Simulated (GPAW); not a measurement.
# Band structure of ZnCl₂

A single layer of ZnCl₂ with a square cell, 2.7 Å from its lowest to its highest nuclei; a = 3.700 Å in the plane. These bands were calculated in GPAW with the LDA functional (a plane-wave cutoff of 600 eV). Dots are the computed points. Zero is the top of the valence band.

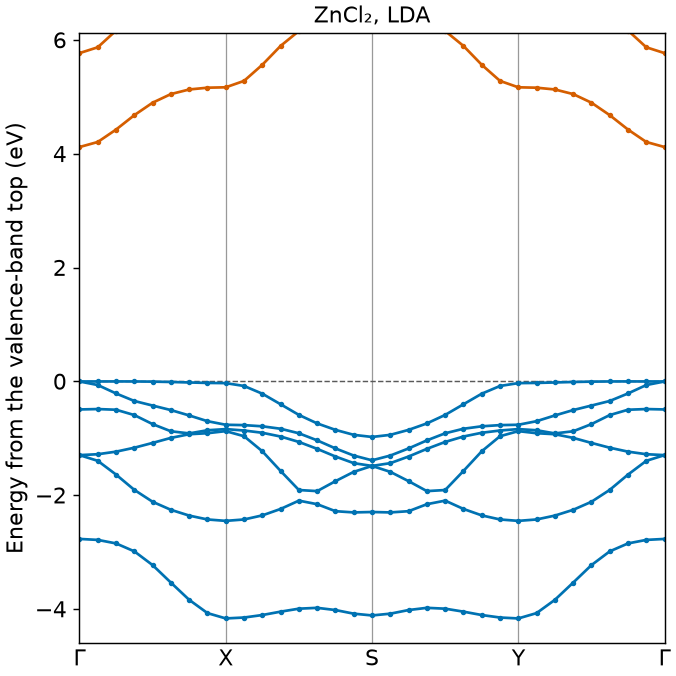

Both band edges lie at Γ on this path. The gap is 4.12 eV and direct on this path, to within 0.01 eV. The uppermost set of filled bands, five in number, spans 2.5 eV on these lines. A gap of 0.3 eV parts them from the next set. LDA as a rule gives too small a gap, so the measured one is probably larger.

| point | highest filled (eV) | lowest empty (eV) | difference (eV) |
| --- | --- | --- | --- |
| Γ | 0.00 | 4.12 | 4.12 |
| X | −0.03 | 5.17 | 5.20 |
| S | −0.98 | 6.31 | 7.29 |
| Y | −0.03 | 5.17 | 5.20 |

Some of these levels lie outside the frame of the plot.

Wall times in the study that this comes from, which may hold more runs than are used here (GPAW, LDA, ZnCl2, 3 atoms, cutoff 600 eV), all on 4 MPI ranks of Arm Neoverse V1, shared host:

| run | k-mesh | wall time |
| --- | --- | --- |
| SCF | 10×10×1 | 18 s |
| bands | – | 36 s |

Each time is that of one step. Some steps read the files of earlier runs, which need not all be listed here.
